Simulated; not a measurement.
# Charge states of La_Hf in HfO₂

La on a Hf site (La_Hf) in HfO₂ (P2₁/c), in a supercell of 96 atoms. The energies are HSE06 results of an electronic-structure code, at geometries from r²SCAN. Formation energies are given with chemical potentials of the pure elements. For Hf that is the Hf-rich limit. Other conditions shift all charge states alike, by an amount that depends on the compounds of La too. The solid line is the lowest formation energy, dotted lines continue each charge state, and the slope is the charge.

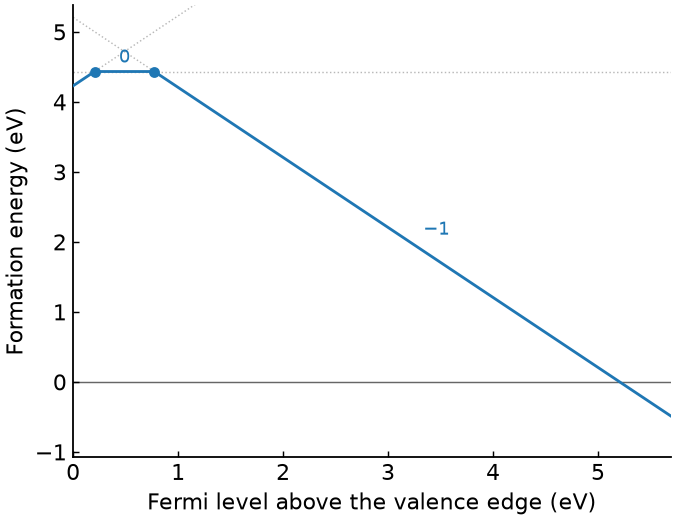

## Read from the plot

1. Which charge state is the lowest with the Fermi level 3.4 eV above the valence edge, and what does the defect cost there?
2. Where is the level ε(+1/0)?
3. Does it act as a donor or an acceptor when the Fermi level is in the middle of the gap?

## Answers

1. −1, at 1.81 eV.
2. 0.20 eV above the valence edge, which is 5.49 eV below the conduction edge.
3. As an acceptor: it is negatively charged.

Where a line runs below zero the crystal would take up the defect until the Fermi level has moved. Charge states from +1 to −1 were run. The corrections for finite cell size reach 0.08 eV. The gap is 5.69 eV in HSE06. La is taken from the pure element. If one of its compounds is more stable under these conditions, the defect costs more, by the same amount in every charge state.

Values given without a source come from calculations.

Measured cost of this study's runs, whether or not they are used above, on shared hosts:

| run | level | formula | atoms | charge | k-mesh | cutoff | hardware | wall time |
| --- | --- | --- | --- | --- | --- | --- | --- | --- |
| SCF | HSE06 | LaHf31O64 | 96 | -1 | 1×1×1 | 420 eV | 1 × NVIDIA GB200 with 32 threads of Arm Neoverse V2 | 11 s |
| SCF and fields at the nuclei | HSE06, spin-polarised | LaHf31O64 | 96 | 0 | 1×1×1 | 420 eV | 1 × NVIDIA GB200 with 32 threads of Arm Neoverse V2 | 31 s |
| SCF | HSE06 | LaHf31O64 | 96 | +1 | 1×1×1 | 420 eV | 1 × NVIDIA GB200 with 32 threads of Arm Neoverse V2 | 34 s |
| SCF and fields at the nuclei | HSE06, spin-polarised | LaHf31O64 | 96 | +1 | 1×1×1 | 420 eV | 1 × NVIDIA GB200 with 32 threads of Arm Neoverse V2 | 30 s |
| SCF and bands | HSE06 | HfO2 | 12 | 0 | 2×2×2 | 420 eV | 1 × NVIDIA GB200 with 32 threads of Arm Neoverse V2 | 1.9 min |
| place-levels (post-processing) | HSE06 | LaHf31O64 | 96 | 0 | – | – | 32 threads of Arm Neoverse V2 | 0.25 s |

Each time is that of one step. Some steps read the files of earlier runs, which need not all be listed here.
